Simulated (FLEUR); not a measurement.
# Holding the magnetic moment of MnHg

MnHg (space group Pm3̄m, No. 221); a = 3.315 Å. The total spin moment was held at a series of values (the cell holds 2 atoms), computed with PBE in FLEUR (10 × 10 × 10 k-points). Energies count from the state without a moment.

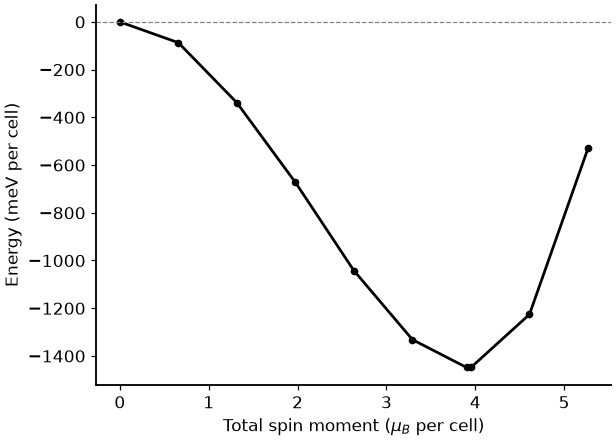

The curve falls from the start: without spin the crystal is unstable towards a moment, as by Stoner's criterion. A run with a free moment settles at 3.90 μB per cell. The lowest point of the curve is 1450 meV below the state without spin. Only uniform moments are compared here; antiferromagnetic orders would need separate runs.

Measured cost of this study's runs, whether or not they are used above (FLEUR, SCF, MnHg, 2 atoms, k-mesh 10×10×10), all on 4 MPI ranks of Intel Xeon Platinum 8259CL at 2.50GHz (Skylake/Cascade Lake), shared host:

| level | runs | wall time |
| --- | --- | --- |
| PBE, LAPW, spin-polarised | 9 | 18 to 36 s each |
| PBE, LAPW | 1 | 13 s |
